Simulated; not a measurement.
**NiCl2 (C2/m): how the settings move a calculation**

Aim: see which settings change the result for NiCl2 (C2/m), by how much, and at what cost.

Computed with an electronic-structure code (reference: DFT PBE+U, scalar-relativistic, plane waves, PAW, unless a step's input says otherwise).

4 further runs of the same task are left out: 4 set aside as unsound or not needed. Runs told in other sessions of the task aren't counted.

## Step 1: The system as given

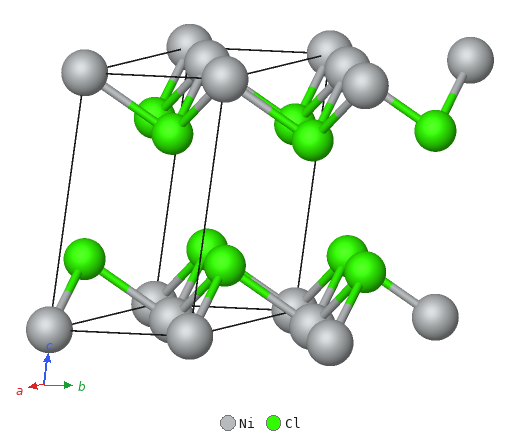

The starting structure, seen slightly off an axis (nickel light grey, chlorine green). 1×2×1 cells are drawn. Atoms on the faces are drawn again on the opposite ones. The cell drawn here is the conventional one.

Cell or atoms stand a little off a more symmetric structure (R-3m at a tolerance of 0.3 Å), so results at this geometry aren't those of that ideal crystal.

Coordinates:

```xyz
3
Lattice="3.0404 -1.7718 0.0000 3.0404 1.7718 0.0000 -2.0364 0.0000 5.7819" Properties=species:S:1:pos:R:3 pbc="T T T"
Ni    0.0000    0.0000    0.0000
Cl   -0.0071    0.0000    4.3364
Cl    4.0514    0.0000    1.4455
```

## Step 2: Reference

input.yaml reads:

```yaml
crystal:
  lattice:
    - [3.0403622937, -1.7717647152, 0.0]
    - [3.0403622937, 1.7717647152, 0.0]
    - [-2.0364219023, 0.0, 5.781857809]
  atoms:
    - { symbol: Ni, position: [0.0, 0.0, 0.0], spin: 1.93 }
    - { symbol: Cl, position: [0.25, 0.25, 0.75] }
    - { symbol: Cl, position: [0.75, 0.75, 0.25] }
basis:
  ecutwfc: 420
  ecutrho_ratio: 4
kpoints:
  mp_grid: { grid: [8, 8, 4] }
hamiltonian:
  xc: pbe
  hubbard: { sites: [{ species: Ni, l: d, u_eff: 7.2 }] }
scf:
  occupations: { method: gaussian, width: 0.05 }
  lower_state_search: "off"
output:
  forces: true
  stress: true
  eigenvalues: true
  populations: true
magnetization:
  spin_polarized: true
relax:
  f_tol: 0.02
  max_steps: 40
  cell: { stress_tol: 0.2, fix: [volume] }
checkpoint:
  read: start.run
  write: ck
  compress: false
  write_wavefunctions: false
  write_every: 100000
```

Launch:

```console
> dft run input.yaml --threads 4 --pin off --max-ram 9216MiB --backend cpu --events-out ev --progress --plain --runs-dir out
```

Excerpt of the output:

```text
[...]
Basis set: ecut = 420 eV, 1219 PW (Γ), exchange–correlation on 48×48×90 points (8 copies of the dense FFT grid, shifted against one another)
[...]
Magnetic group: BNS 12.58 (UNI 65), of the structure as read, at distance tolerance 4.0e-5 Å
k-points: 78 of 256
[...]
SCF iter   1: F=—  HF=-7999.189659 eV  |F-HF|=—  |Δ(HF+E_count)|=         —  Δρ=9.17e-6 (↑2.43e-6 ↓9.17e-6)  dr2=4.57e-8  dr2_m=1.13e-8  M=2.000 μB ∫|m|=2.030 μB  β_m=0.30  ethr=1.75e-7  ⟨swp⟩=3.1  Hψ=23857  notcnv=0
preconditioner: auto → none  [insulator: Δε(μ)=3.168 eV  Ē_g=12.394 eV  σ=0.050 eV  W_gap=1.00  n_scr=16 (ndim 8)  ℏωp=23.0 eV  f_vac=0.075  D(μ)=0.00/eV (n_scr^D=0)  ε∞_Penn≈4.5]
SCF iter   2: F=-7999.189659 eV  HF=-7999.189659 eV  |F-HF|=5.63e-9  |Δ(HF+E_count)|=   3.72e-8  Δρ=3.76e-6 (↑2.90e-6 ↓3.76e-6)  dr2=5.35e-9  dr2_m=4.13e-9  M=2.000 μB ∫|m|=2.030 μB  ethr=1.43e-10  ⟨swp⟩=6.2  Hψ=15296  notcnv=0
[...]
relax step   1: F+E_penalty+E_count = -7999.18965920 eV  Δ(F+E_penalty+E_count) = +0.000e0 eV  max|allowed force component| = 8.728e-1 eV/Å  Δτ_max = 0.0000 Å  P = -1.697 GPa  Ω = 62.291 Å³  fix = [volume]  reactions: volume -1.697 GPa  (2 SCF iters, dr2 thres
[...]
relax step   2: F+E_penalty+E_count = -7999.28375387 eV  Δ(F+E_penalty+E_count) = -9.409e-2 eV  max|allowed force component| = 1.100e-1 eV/Å  Δτ_max = 0.1181 Å  P = +1.793 GPa  Ω = 62.291 Å³  energy of the carried Pulay correction = +3.536e-18 eV  fix = [volum
[...]
relax step   3: F+E_penalty+E_count = -7999.28756312 eV  Δ(F+E_penalty+E_count) = -3.809e-3 eV  max|allowed force component| = 6.530e-3 eV/Å  Δτ_max = 0.0087 Å  P = +1.572 GPa  Ω = 62.291 Å³  energy of the carried Pulay correction = +3.536e-18 eV  fix = [volum
[...]
relax step   4: F+E_penalty+E_count = -7999.28804356 eV  Δ(F+E_penalty+E_count) = -4.804e-4 eV  max|allowed force component| = 2.312e-3 eV/Å  Δτ_max = 0.0031 Å  P = +1.715 GPa  Ω = 62.291 Å³  energy of the carried Pulay correction = -1.768e-18 eV  fix = [volum
[...]
SCF iter   7: F=—  HF=-7999.288037 eV  |F-HF|=—  |Δ(HF+E_count)|=   6.64e-9  Δρ=8.89e-7 (↑4.01e-7 ↓8.89e-7)  dr2=1.22e-9  dr2_m=1.11e-10  M=2.000 μB ∫|m|=2.030 μB  β_m=0.79  ethr=5.16e-12  ⟨swp⟩=2.0  Hψ=5460  notcnv=0
SCF iter   8: F=-7999.288037 eV  HF=-7999.288037 eV  |F-HF|=5.18e-11  |Δ(HF+E_count)|=   3.54e-9  Δρ=4.47e-7 (↑2.37e-7 ↓4.47e-7)  dr2=2.06e-10  dr2_m=2.10e-11  M=2.000 μB ∫|m|=2.030 μB  ethr=1.50e-12  ⟨swp⟩=2.8  Hψ=12271  notcnv=0
[...]
relax step   5: F+E_penalty+E_count = -7999.28803733 eV  Δ(F+E_penalty+E_count) = +6.225e-6 eV  max|allowed force component| = 2.214e-3 eV/Å  Δτ_max = 0.0000 Å  P = +1.716 GPa  Ω = 62.291 Å³  fix = [volume]  reactions: volume +1.716 GPa  stress off target by 3
[...]
SCF converged after 8 iterations
Magnetization: 2.0000 μB (17.0000 up, 15.0000 down)
[...]
Free energy (F): -7999.288037 eV
[...]
E sigma→0 (E₀):  -7999.288037 eV
Fermi energy:    5.788657 eV
[...]
  P = ⅓ Tr σ = 1.7156 GPa (17.156 kbar)
[...]
--- Relaxed structure (4 steps of the walk, 4 accepted, 1 SCFs on fresh bases) ---
[...]
```

Wall time 44 s (4 threads of Intel Xeon at 2.50GHz (Skylake/Cascade Lake), shared host); peak memory 0.59 GiB.

## Step 3: Changed: ecutwfc 36.7 Ry, mixing.algorithm anderson, mixing.beta 0.5, mixing.ndim 4, lower_state_search left out

input.yaml reads:

```yaml
crystal:
  lattice:
    - [3.042678186731, -1.756727888953, 0.002182149402425]
    - [3.042678186731, 1.756727888953, 0.002182149402425]
    - [-2.033823283613, 0.0, 5.825450926324]
  atoms:
    - { symbol: Ni, position: [4.240807155275e-20, 4.240807155275e-20, 1.000095778486e-19], spin: 2.0 }
    - { symbol: Cl, position: [0.2564279455994, 0.2564279455994, 0.7694140057174] }
    - { symbol: Cl, position: [0.7435720544006, 0.7435720544006, 0.2305859942826] }
basis:
  ecutwfc: "36.7 Ry"
  ecutrho_ratio: 4
kpoints:
  mp_grid: { grid: [8, 8, 4] }
hamiltonian:
  xc: pbe
  hubbard: { sites: [{ species: Ni, l: d, u_eff: 7.2 }] }
scf:
  occupations: { method: gaussian, width: 0.05 }
  mixing: { algorithm: anderson, beta: 0.5, ndim: 4 }
output:
  forces: true
  stress: true
  write_density: true
  write_potential: true
  elf: true
  volumetric_format: npy
magnetization:
  spin_polarized: true
```

Launch:

```console
> dft run input.yaml --threads 4 --pin off --max-ram 9216MiB --backend cpu --events-out ev --progress --plain --runs-dir out
```

Output (excerpt; [...] marks lines left out):

```text
Warning: RAYON_NUM_THREADS=4 ignored (pool sized by the plan → 4); use --threads N
Ni: projections on atomic orbitals take those of the free atom [Ne] 3s2 3p6 3d8 4s2, of charge +0.00 (hamiltonian.pseudopotentials.projection_atoms); the dataset's partial waves leave at most 1.6e-6 of an orbital's norm unspanned inside its sphere
Cl: projections on atomic orbitals take those of the free atom [Ne] 3s2 3p5, of charge +0.00 (hamiltonian.pseudopotentials.projection_atoms); the dataset's partial waves leave at most 2.1e-7 of an orbital's norm unspanned inside its sphere
[...]
Pseudopotentials: kind: paw
Pseudopotential: Ni, paw, valence charge 18, recommended cutoff 420 eV (normal), Ni.paw
Pseudopotential: Cl, paw, valence charge 7, recommended cutoff 420 eV (normal), Cl.paw
Functional definition: PBE
[...]
Crystal: 3 atoms, lattice volume = 62.291 Å³
Basis set: ecut = 499.3289376138798 eV, 1551 PW (Γ), exchange–correlation on 54×54×90 points (8 copies of the dense FFT grid, shifted against one another)
Bands: 21, of which v1, the nominal top of the filled ones, is band 16 counted from 1 (15 counted from 0)
Symmetry: 4 space group operations
Space group: C2/m (ITA 12), of the structure as read, at distance tolerance 4.0e-5 Å
Magnetic group: BNS 12.58 (UNI 65), of the structure as read, at distance tolerance 4.0e-5 Å
k-points: 78 of 256
[...]
Starting moments: Σ|m| = 2 μB on 1 of 3 sites
[...]
an SCF along what the orbitals of the run's state read of its open shells (or to have them read: on a GPU, or by another smearing), with 2 of the crystal's symmetry operations given up (132 k-points in place of 78), reached no lower state that the run goes on to. This is no proof of a minimum
this state was not tested for a lower state beside it, because the mixer in use, unlike msr1, does not test its closes by its own steps (another_mixer; see scf.mixing.algorithm and scf.lower_state_search)
SCF converged after 21 iterations
an eigenvalue changed by more than its tolerance at an iteration that met the thresholds in force, so the SCF went on 1 time: the last check found none over its tolerance
Magnetization: 2.0000 μB (17.0000 up, 15.0000 down)
Absolute magnetization: 2.0272 μB (∫|ρ↑−ρ↓|, with the PAW one-centre terms)
Spin contamination: 0.0020 ħ² per cell (⟨S²⟩ above its minimum at these occupations)
Per-site moments (μB) at R_I (Å): [(1.7249918479618036, 1.0036502465653023), (0.10458657637993855, 1.0036502465653026), (0.10458657637993835, 1.0036502465653023)]
Free energy (F): -7999.291437 eV
[...]
E sigma→0 (E₀):  -7999.291437 eV
Fermi energy:    5.787661 eV
[...]
--- Forces (eV/Å), atoms counted from 1 ---
  atom   1  Ni     0.00000000     0.00000000     0.00000000
  atom   2  Cl     0.00002811     0.00000000     0.00269834
  atom   3  Cl    -0.00002811     0.00000000    -0.00269834
[...]
--- Stress (GPa, compression-positive) ---
        1.696171       0.000000       0.000714
        0.000000       1.694235       0.000000
        0.000706       0.000000       1.743689
  P = ⅓ Tr σ = 1.7114 GPa (17.114 kbar)
--- Band table (eV; the first three rows and the last of 156) ---
[... band rows left out ...]
[...]
Occupation matrices written to <dir>
```

Wall time 55 s (4 threads of Intel Xeon at 2.50GHz (Skylake/Cascade Lake), shared host); peak memory 1.3 GiB.

Changing the cutoff, mixing and search for lower states moves the energy by -1.1 meV/atom.

## Step 4: Variant: ecutwfc 400 eV, accuracy medium, lower_state_search left out

input.yaml reads:

```yaml
crystal:
  lattice:
    - [3.042678186731, -1.756727888953, 0.002182149402425]
    - [3.042678186731, 1.756727888953, 0.002182149402425]
    - [-2.033823283613, 0.0, 5.825450926324]
  atoms:
    - { symbol: Ni, position: [4.240807155275e-20, 4.240807155275e-20, 1.000095778486e-19], spin: 2.0 }
    - { symbol: Cl, position: [0.2564279455994, 0.2564279455994, 0.7694140057174] }
    - { symbol: Cl, position: [0.7435720544006, 0.7435720544006, 0.2305859942826] }
basis:
  ecutwfc: "400 eV"
  ecutrho_ratio: 4
kpoints:
  mp_grid: { grid: [8, 8, 4] }
hamiltonian:
  xc: pbe
  hubbard: { sites: [{ species: Ni, l: d, u_eff: 7.2 }] }
scf:
  occupations: { method: gaussian, width: 0.05 }
output:
  forces: true
  stress: true
  write_density: true
  write_potential: true
  elf: true
  volumetric_format: npy
magnetization:
  spin_polarized: true
accuracy: medium
```

Launch:

```console
> dft run input.yaml --threads 4 --pin off --max-ram 9216MiB --backend cpu --events-out ev --progress --plain --runs-dir out
```

Output (excerpt; [...] marks lines left out):

```text
Warning: basis.ecutwfc = 400 eV is below the records' recommended 420 eV, and the density's cutoff is lower with it unless basis.ecutrho_ratio is high enough to keep the records' density cutoff: compare with a run at a higher cutoff
Warning: basis.ecutrho_ratio = 4 (ecutrho = 1600 eV) is below the records' recommended 1680 eV
Warning: RAYON_NUM_THREADS=4 ignored (pool sized by the plan → 4); use --threads N
Ni: projections on atomic orbitals take those of the free atom [Ne] 3s2 3p6 3d8 4s2, of charge +0.00 (hamiltonian.pseudopotentials.projection_atoms); the dataset's partial waves leave at most 1.6e-6 of an orbital's norm unspanned inside its sphere
Cl: projections on atomic orbitals take those of the free atom [Ne] 3s2 3p5, of charge +0.00 (hamiltonian.pseudopotentials.projection_atoms); the dataset's partial waves leave at most 2.1e-7 of an orbital's norm unspanned inside its sphere
[...]
Pseudopotentials: kind: paw
Pseudopotential: Ni, paw, valence charge 18, recommended cutoff 420 eV (normal), Ni.paw
[...]
SCF converged after 17 iterations
Magnetization: 2.0000 μB (17.0000 up, 15.0000 down)
Absolute magnetization: 2.0287 μB (∫|ρ↑−ρ↓|, with the PAW one-centre terms)
Spin contamination: 0.0020 ħ² per cell (⟨S²⟩ above its minimum at these occupations)
Per-site moments (μB) at R_I (Å): [(1.7248332215854076, 1.0036502465653023), (0.1046111986436354, 1.0036502465653026), (0.10461119864363523, 1.0036502465653023)]
Free energy (F): -7999.287346 eV
[...]
E sigma→0 (E₀):  -7999.287346 eV
Fermi energy:    5.788732 eV
[...]
--- Forces (eV/Å), atoms counted from 1 ---
  atom   1  Ni     0.00000000     0.00000000     0.00000000
  atom   2  Cl     0.00003050     0.00000000     0.00221247
  atom   3  Cl    -0.00003050     0.00000000    -0.00221247
[...]
--- Stress (GPa, compression-positive) ---
        1.702461       0.000000       0.000713
        0.000000       1.700563       0.000000
        0.000713       0.000000       1.748165
  P = ⅓ Tr σ = 1.7171 GPa (17.171 kbar)
--- Band table (eV; the first three rows and the last of 156) ---
[... band rows left out ...]
[...]
Occupation matrices written to <dir>
```

Wall time 37 s (4 threads of Intel Xeon at 2.50GHz (Skylake/Cascade Lake), shared host); peak memory 1.1 GiB.

Changing the cutoff, accuracy level and search for lower states hardly moves the energy: +0.2 meV/atom.

## Step 5: Side by side

| run | ending | energy change | pressure (GPa) | gap (eV) | abs. moment (μB) | force (eV/Å) | cycles | time |
| --- | --- | --- | --- | --- | --- | --- | --- | --- |
| reference | converged | 0 | 1.7 | 3.38 | 2.03 | 0.00 | - | 44 s |
| 1: ecutwfc 36.7 Ry, mixing.algorithm anderson, mixing.beta 0.5, mixing.ndim 4, lower_state_search left out | converged | -1.1 meV/atom | 1.7 | 3.38 | 2.03 | 0.00 | 21 | 55 s |
| 2: ecutwfc 400 eV, accuracy medium, lower_state_search left out | converged | +0.2 meV/atom | 1.7 | 3.38 | 2.03 | 0.00 | 17 | 37 s |

Times don't compare one to one where runs were asked for different outputs or read a saved state (see the inputs); cycles may leave out searches for a lower state.

What this shows: Of the converged runs whose energies compare with the reference's, «ecutwfc 36.7 Ry, mixing.algorithm anderson, mixing.beta 0.5, mixing.ndim 4, lower_state_search left out» moves the energy most (-1.1 meV/atom; its mixing changes the path alone) and «ecutwfc 400 eV, accuracy medium, lower_state_search left out» least (+0.2 meV/atom). Run 2 ran under the cutoff that the potentials recommend, as the log warns, so basis error is mixed into its values.

The cell is layered and no dispersion term is used, so the spacing and stiffness across the layers are uncertain.
